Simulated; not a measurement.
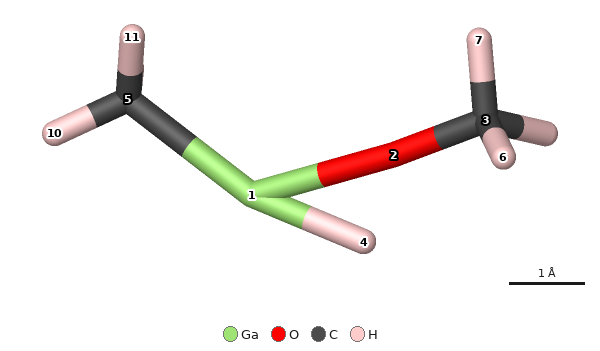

Fig. 1: The starting structure (stick view, seen at a tilt; atoms are numbered from 1 in the order of the input). Sticks mark near contacts.

## C$_{2}$H$_{7}$GaO: geometry relaxation (part 1 of 2)

- system: C$_{2}$H$_{7}$GaO
- method: RKS PBE0-D4/def2-SVP

The input holds or restrains some coordinates. Forces given for the steps count only the free coordinates. Figures and captions count atoms from 1; the log counts them from 0 in places.

The input
```yaml
crystal:
  periodic: [false, false, false]
  atoms:
    - {symbol: Ga, position_ang: [-1.188300, -0.620300, 0.092000]}
    - {symbol: O, position_ang: [0.819300, -0.366000, 0.746400]}
    - {symbol: C, position_ang: [2.169500, -0.120100, 1.101000]}
    - {symbol: H, position_ang: [-0.044800, -1.206200, 1.183400]}
    - {symbol: C, position_ang: [-2.205000, 0.450500, -1.446700]}
    - {symbol: H, position_ang: [2.239900, 0.159900, 2.155000]}
    - {symbol: H, position_ang: [2.533500, 0.703100, 0.485400]}
    - {symbol: H, position_ang: [2.779100, -1.007600, 0.913400]}
    - {symbol: H, position_ang: [-2.053400, -0.019800, -2.426800]}
    - {symbol: H, position_ang: [-3.283200, 0.569600, -1.303300]}
    - {symbol: H, position_ang: [-1.766600, 1.457000, -1.499700]}
basis:
  gaussian: {orbitals: def2-SVP}
hamiltonian: {xc: pbe0, dispersion: d4}
relax: {f_tol: 0.04, max_steps: 150, escape_saddle: false, constraints: [{distance: [1, 3]}, {distance: [0, 1]}, {distance: [0, 3]}]}
```

Launched with:
```bash
dft run in.yaml --threads 4 --pin off --events-out ev --progress --plain --max-ram 9574MiB
```

What the program printed
```
Functional definition: PBE0
  name "PBE0"
  cite "Adamo & Barone, J. Chem. Phys. 110, 6158 (1999) doi:10.1063/1.478522"
  cite "Perdew, Burke & Ernzerhof, Phys. Rev. Lett. 77, 3865 (1996) doi:10.1103/PhysRevLett.77.3865"
  parent pbe
  parameter a = 0.25
  parameter kappa = 0.804
  parameter beta = 0.06672455060314922
  exchange = (1 - a)*pbe_x(kappa = kappa, mu = beta*pi^2/3) + a*exact_x
  correlation = pbe_c(beta = beta)
1186 factors; integrals over basis functions are off by at most 3.8e-4 eV
mean field evaluation 1: about -56579.7036 eV, gradient 6.4e1 eV
mean field evaluation 2: about -56545.6757 eV, gradient 1.4e2 eV
mean field evaluation 4: about -56589.0936 eV, gradient 8.3e0 eV
mean field evaluation 8: about -56589.2792 eV, gradient 6.0e-1 eV
mean field evaluation 16: about -56589.2803 eV, gradient 2.7e-5 eV
mean field -56589.28030746 eV, -2079.6176937074 hartree, gradient 2.6e-5 eV, S^2 0.000000; 0 other end points of the search recorded, 0 dependent functions left out
the calculation of the forces begins
reference -56589.28033823 eV, -2079.6176948379 hartree; 29, 29 occupied and 80, 80 virtual orbitals, 1186 factors
relax step   1: F+E_penalty+E_count = -56589.41410941 eV  Δ(F+E_penalty+E_count) = +0.000e0 eV  max|allowed force component| = 1.011e0 eV/Å  Δτ_max = 0.0000 Å  (28 SCF iters, accepted)
  distance O 1 - H 3 held at 1.282019 Å   reaction = +1.2816e0 eV/Å
  distance Ga 0 - O 1 held at 2.126821 Å   reaction = -3.2043e-1 eV/Å
  distance Ga 0 - H 3 held at 1.685831 Å   reaction = -1.1702e0 eV/Å
these checks for a lower state are left out or cut short: starts, cluster_reference, orbital_swaps, neighbouring_geometries, increment
1186 factors; integrals over basis functions are off by at most 4.0e-4 eV
mean field -56589.46064586 eV, -2079.6243210211 hartree, gradient 1.7e-5 eV, S^2 0.000000; 0 other end points of the search recorded, 0 dependent functions left out
[... from here on the field's lines of each further geometry are left out, up to the last ...]
relax step   2: F+E_penalty+E_count = -56589.59703746 eV  Δ(F+E_penalty+E_count) = -1.829e-1 eV  max|allowed force component| = 6.307e-1 eV/Å  Δτ_max = 0.1954 Å  (30 SCF iters, accepted)
relax step   3: F+E_penalty+E_count = -56589.64560906 eV  Δ(F+E_penalty+E_count) = -4.857e-2 eV  max|allowed force component| = 3.293e-1 eV/Å  Δτ_max = 0.1617 Å  (30 SCF iters, accepted)
relax step   4: F+E_penalty+E_count = -56589.66651726 eV  Δ(F+E_penalty+E_count) = -2.091e-2 eV  max|allowed force component| = 2.178e-1 eV/Å  Δτ_max = 0.1197 Å  (29 SCF iters, accepted)
relax step   5: F+E_penalty+E_count = -56589.67749906 eV  Δ(F+E_penalty+E_count) = -1.098e-2 eV  max|allowed force component| = 1.168e-1 eV/Å  Δτ_max = 0.1108 Å  (29 SCF iters, accepted)
relax step   6: F+E_penalty+E_count = -56589.67955775 eV  Δ(F+E_penalty+E_count) = -2.059e-3 eV  max|allowed force component| = 4.052e-2 eV/Å  Δτ_max = 0.0281 Å  (30 SCF iters, accepted)
relax step   7: F+E_penalty+E_count = -56589.68086723 eV  Δ(F+E_penalty+E_count) = -1.309e-3 eV  max|allowed force component| = 3.322e-2 eV/Å  Δτ_max = 0.0309 Å  (29 SCF iters, accepted)
relax step   8: F+E_penalty+E_count = -56589.68226184 eV  Δ(F+E_penalty+E_count) = -1.395e-3 eV  max|allowed force component| = 3.544e-1 eV/Å  Δτ_max = 0.1946 Å  (29 SCF iters, accepted)
relax step   9: F+E_penalty+E_count = -56589.69933279 eV  Δ(F+E_penalty+E_count) = -1.707e-2 eV  max|allowed force component| = 3.508e-1 eV/Å  Δτ_max = 0.0757 Å  (29 SCF iters, accepted)
relax step  10: F+E_penalty+E_count = -56589.72237892 eV  Δ(F+E_penalty+E_count) = -2.305e-2 eV  max|allowed force component| = 3.315e-1 eV/Å  Δτ_max = 0.1951 Å  (29 SCF iters, accepted)
relax step  11: F+E_penalty+E_count = -56589.73531348 eV  Δ(F+E_penalty+E_count) = -1.293e-2 eV  max|allowed force component| = 2.376e-1 eV/Å  Δτ_max = 0.0490 Å  (29 SCF iters, accepted)
relax step  12: F+E_penalty+E_count = -56589.74618001 eV  Δ(F+E_penalty+E_count) = -1.087e-2 eV  max|allowed force component| = 1.880e-1 eV/Å  Δτ_max = 0.1984 Å  (30 SCF iters, accepted)
relax step  13: F+E_penalty+E_count = -56589.76890946 eV  Δ(F+E_penalty+E_count) = -2.273e-2 eV  max|allowed force component| = 2.685e-1 eV/Å  Δτ_max = 0.1706 Å  (30 SCF iters, accepted)
relax step  14: F+E_penalty+E_count = -56589.77843183 eV  Δ(F+E_penalty+E_count) = -9.522e-3 eV  max|allowed force component| = 1.261e-1 eV/Å  Δτ_max = 0.0813 Å  (29 SCF iters, accepted)
relax step  15: F+E_penalty+E_count = -56589.78389257 eV  Δ(F+E_penalty+E_count) = -5.461e-3 eV  max|allowed force component| = 1.157e-1 eV/Å  Δτ_max = 0.1074 Å  (29 SCF iters, accepted)
relax step  16: F+E_penalty+E_count = -56589.78740748 eV  Δ(F+E_penalty+E_count) = -3.515e-3 eV  max|allowed force component| = 1.090e-1 eV/Å  Δτ_max = 0.1246 Å  (29 SCF iters, accepted)
relax step  17: F+E_penalty+E_count = -56589.78926732 eV  Δ(F+E_penalty+E_count) = -1.860e-3 eV  max|allowed force component| = 1.055e-1 eV/Å  Δτ_max = 0.0815 Å  (30 SCF iters, accepted)
relax step  18: F+E_penalty+E_count = -56589.78959988 eV  Δ(F+E_penalty+E_count) = -3.326e-4 eV  max|allowed force component| = 9.089e-2 eV/Å  Δτ_max = 0.0180 Å  (25 SCF iters, accepted)
relax step  19: F+E_penalty+E_count = -56589.78605101 eV  Δ(F+E_penalty+E_count) = +3.549e-3 eV  max|allowed force component| = 3.618e-1 eV/Å  Δτ_max = 0.1963 Å  (29 SCF iters, rejected (line search))
relax step  20: F+E_penalty+E_count = -56589.78518623 eV  Δ(F+E_penalty+E_count) = +4.414e-3 eV  max|allowed force component| = 2.230e-1 eV/Å  Δτ_max = 0.0538 Å  (29 SCF iters, rejected (line search))
relax step  21: F+E_penalty+E_count = -56589.79061755 eV  Δ(F+E_penalty+E_count) = -1.018e-3 eV  max|allowed force component| = 9.939e-3 eV/Å  Δτ_max = 0.0262 Å  (30 SCF iters, accepted)
relax step  22: F+E_penalty+E_count = -56589.79148440 eV  Δ(F+E_penalty+E_count) = -8.668e-4 eV  max|allowed force component| = 1.194e-1 eV/Å  Δτ_max = 0.0951 Å  (29 SCF iters, accepted)
relax step  23: F+E_penalty+E_count = -56589.79251405 eV  Δ(F+E_penalty+E_count) = -1.030e-3 eV  max|allowed force component| = 1.074e-1 eV/Å  Δτ_max = 0.0570 Å  (29 SCF iters, accepted)
relax step  24: F+E_penalty+E_count = -56589.79345606 eV  Δ(F+E_penalty+E_count) = -9.420e-4 eV  max|allowed force component| = 7.596e-2 eV/Å  Δτ_max = 0.0541 Å  (29 SCF iters, accepted)
relax step  25: F+E_penalty+E_count = -56589.79408849 eV  Δ(F+E_penalty+E_count) = -6.324e-4 eV  max|allowed force component| = 8.386e-2 eV/Å  Δτ_max = 0.0633 Å  (29 SCF iters, accepted)
relax step  26: F+E_penalty+E_count = -56589.79449271 eV  Δ(F+E_penalty+E_count) = -4.042e-4 eV  max|allowed force component| = 5.428e-2 eV/Å  Δτ_max = 0.0322 Å  (30 SCF iters, accepted)
the calculation of the forces begins
reference -56589.64003139 eV, -2079.6309133178 hartree; 29, 29 occupied and 80, 80 virtual orbitals, 1186 factors
relax step  27: F+E_penalty+E_count = -56589.79481880 eV  Δ(F+E_penalty+E_count) = -3.261e-4 eV  max|allowed force component| = 2.910e-2 eV/Å  Δτ_max = 0.0397 Å  (30 SCF iters, accepted)
  distance O 1 - H 3 held at 1.282019 Å   reaction = +1.7743e0 eV/Å
  distance Ga 0 - O 1 held at 2.126821 Å   reaction = -2.7498e-1 eV/Å
  distance Ga 0 - H 3 held at 1.685831 Å   reaction = -6.6593e-1 eV/Å
```

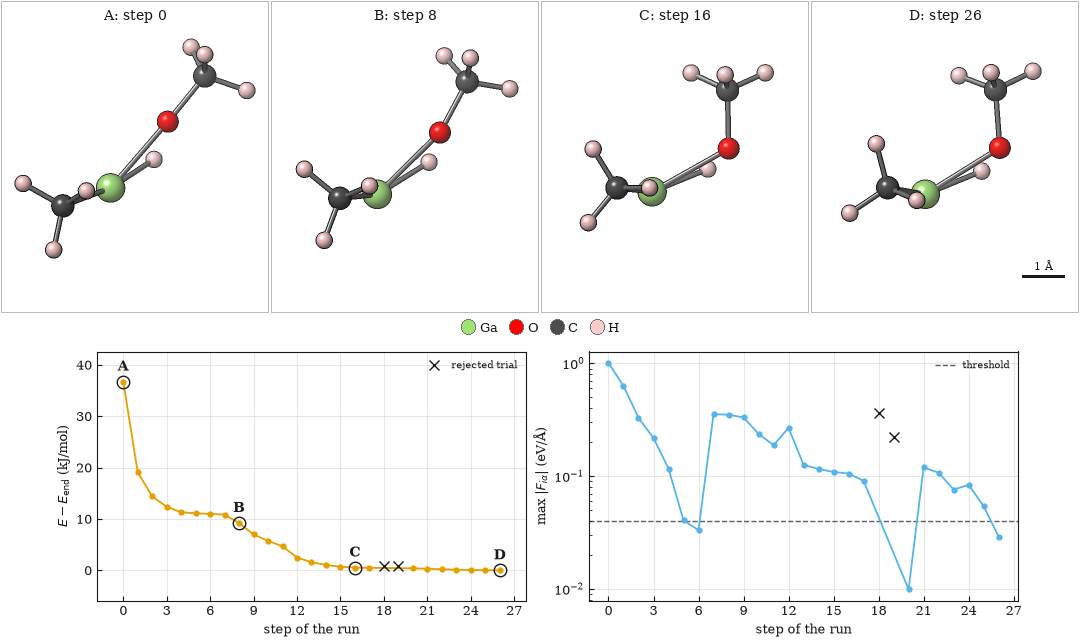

Fig. 2: Frames of the restrained relaxation (ball-and-stick view, seen at a tilt) above the curves, on which the letters mark them (the first geometry is step 0 here and step 1 in the log).

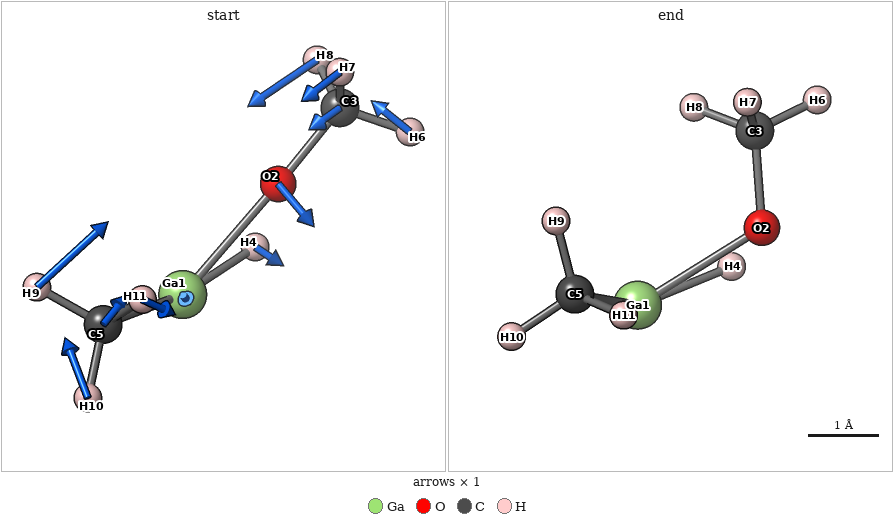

Fig. 3: Before (left) and after (right) the restrained relaxation, at one scale (ball-and-stick view, seen at a tilt). The blue arrows give the displacements, at true length. Over 26 geometry steps the energy falls by 36.7 kJ/mol. Largest force component: 1 eV/Å at the start, 0.029 eV/Å at the end. The line search rejected the trial steps at points 18, 19 (counted from 0) and went back. H9 moves most after the best rigid fit: 1.41 Å. By element the largest moves are H 1.41 Å, O 0.86 Å, C 0.63 Å, Ga 0.34 Å. Among the contacts that change: Ga1–C5 2.133 → 1.991 Å, C3–H8 1.093 → 1.110 Å, O2–C3 1.417 → 1.404 Å, C3–H6 1.093 → 1.104 Å. Among the angles that change: Ga1–O2–C3 175.5° → 117.1°, H4–Ga1–C5 164.8° → 140.9°, O2–Ga1–C5 127.7° → 104.0°. (Atoms are counted from 1 in the order of the input.)

```
1186 factors; integrals over basis functions are off by at most 5.2e-4 eV
mean field -56589.64000239 eV, -2079.6309122522 hartree, gradient 9.6e-6 eV, S^2 0.000000; 1 other end points of the search recorded, 0 dependent functions left out
the calculation of the forces begins
reference -56589.64003139 eV, -2079.6309133178 hartree; 29, 29 occupied and 80, 80 virtual orbitals, 1186 factors
Total energy: -56589.79484780 eV, -2079.6366027161 hartree
Atom 0 at    -1.264972    -0.797393     0.375454 Å, force    -0.650372    -0.043854    -0.618882 eV/Å
Atom 1 at     0.406924     0.129303     1.307850 Å, force    -0.564621    -1.404751     0.578774 eV/Å
Atom 2 at     1.666318    -0.086891     0.725239 Å, force     0.006215    -0.006149     0.001799 eV/Å
Atom 3 at    -0.159045    -0.973342     1.635610 Å, force     1.222219     1.456701     0.043247 eV/Å
Atom 4 at    -1.640157     0.360238    -1.200707 Å, force    -0.002201     0.003792    -0.029101 eV/Å
Atom 5 at     2.458769    -0.128896     1.492446 Å, force    -0.005678    -0.000471    -0.005517 eV/Å
Atom 6 at     1.898738     0.740254     0.033784 Å, force    -0.003160    -0.001486     0.001220 eV/Å
Atom 7 at     1.713037    -1.029633     0.140801 Å, force    -0.000568     0.004570     0.002458 eV/Å
```

Cost: the PBE0-D4/def2-SVP run behind this (11 atoms in its input) took 31 s on 4 threads of Intel Xeon 6975P-C. The host was shared with other jobs. The program was a development build.
